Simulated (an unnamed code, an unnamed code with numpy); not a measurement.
## GaAs: strain of the first free axis against imposed strain, fitted and tested on a withheld row

System: GaAs, 1 Ga and 1 As in the cell. From the study “GaAs under biaxial strain, [001] free”.

Method: DFT r2SCAN, spin-orbit coupling, plane waves, PAW; PAW set soft_1 (unnamed code). Settings shared by all rows: cutoff 500 eV, 6×6×6 k-mesh. Under compression the gap changes by +50 meV for each per cent of compression (line through 5 points, worst residual 1 meV). Under tension the gap changes by -139 meV for each per cent of tension (line through 5 points, worst residual 2 meV). Semilocal functionals usually give gaps that are too small, and light masses that are too light along with them.

In-plane strain imposed, axis [001] free.

Results; the value marked ? is withheld:

| imposed strain | strain of the first free axis |
| --- | --- |
| -0.02 | ? |
| -0.015 | 0.01275 |
| -0.01 | 0.00850 |
| -0.005 | 0.00425 |
| 0 | 0.00000 |
| 0.005 | -0.00425 |
| 0.01 | -0.00850 |
| 0.015 | -0.01275 |
| 0.02 | -0.01714 |

Q: What strain of the first free axis should the row at imposed strain = -0.02 hold? Fit a suitable law to the other rows.

**Law.** Within linear elasticity a free axis answers in proportion to the imposed strain x; a constant takes up the residual stress of the start and a quadratic term the anharmonic part. In symbols, η = c0 + c1 x + c2 x².

**Fit.** Least squares on 8 rows gives c0 = 1.7500e-5, c1 = -0.851167 and c2 = -0.233333.

| imposed strain | computed | fit | computed − fit |
| --- | --- | --- | --- |
| -0.015 | 0.01275 | 0.012733 | 0.000017 |
| -0.01 | 0.00850 | 0.008506 | -0.000006 |
| -0.005 | 0.00425 | 0.004268 | -0.000018 |
| 0 | 0.00000 | 0.000017 | -0.000017 |
| 0.005 | -0.00425 | -0.004244 | -0.000006 |
| 0.01 | -0.00850 | -0.008518 | 0.000018 |
| 0.015 | -0.01275 | -0.012803 | 0.000053 |
| 0.02 | -0.01714 | -0.017099 | -0.000041 |

The ratio is c1 = -0.851, which is −2C12/C11.

**Prediction.** At imposed strain = -0.02 the law predicts 0.016948. The computed value is 0.01680, 0.000148 below the prediction (0.9 % of it). The row lies beyond the fitted rows, so this is an extrapolation. The miss is 5.5 times the rms residual of the fit, 0.000027.

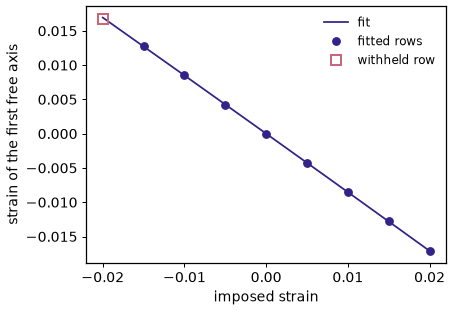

The rows, the fitted law and the withheld row.

Measured cost of this study's runs, whether or not they are used above (unnamed code, r2SCAN, spin-orbit, GaAs, 2 atoms, k-mesh 6×6×6, cutoff 500 eV), all on 4 threads of Arm Neoverse V1, shared host:

| run | dense mesh | runs | wall time |
| --- | --- | --- | --- |
| SCF | – | 14 | 4.6 to 8.2 s each |
| cell relaxation | – | 2 | 9.6 to 16 s each |
| SCF, dense-mesh levels and bands, from a saved state | 12×12×12 | 9 | 20 to 43 s each |
| SCF and states at listed k-points, from a saved state | – | 11 | 7.3 to 35 s each |

Each time is that of one step. Some steps read the files of earlier runs, which need not all be listed here.

[Hosts, paths, dates, database ids (printed as entryN), source tags and the programs' standing remarks are cut or masked in the printed files.]
